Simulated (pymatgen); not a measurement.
# AuCl in two crystal structures

AuCl is shown here in two structures: tetragonal I4₁/amd with a = 6.904 Å and c = 8.641 Å, and tetragonal P4₂/ncm with a = 4.272 Å and c = 11.558 Å; both cells were computed by DFT. Both X-ray powder patterns were calculated from the crystal structure from 0° to 65° for Co Kα₁ radiation (1.7890 Å) (kinematic theory, neutral, spherical atoms, B factors of 0.4 to 0.6 Å²). Lines under 2 % of the strongest are left out.

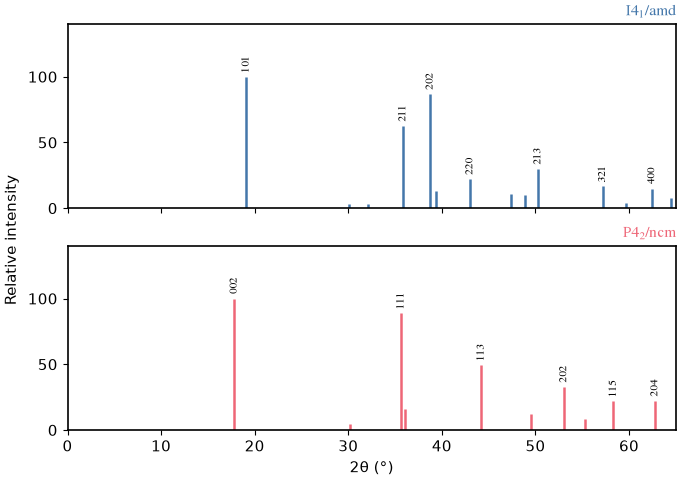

A line at 19.09° (100 %) points to I4₁/amd: P4₂/ncm has none within 0.6° of it. A line at 17.81° (100 %) points to P4₂/ncm: I4₁/amd has none within 0.6° of it. The I4₁/amd form takes 25.7 Å³ an atom, the P4₂/ncm form 26.4 Å³. The simulation doesn't tell which of the two is stable.

Measured cost of the runs behind these results (pymatgen, X-ray powder pattern, AuCl): 2 runs, 1.1 s each, on 1 thread of Arm Neoverse V2, shared host.
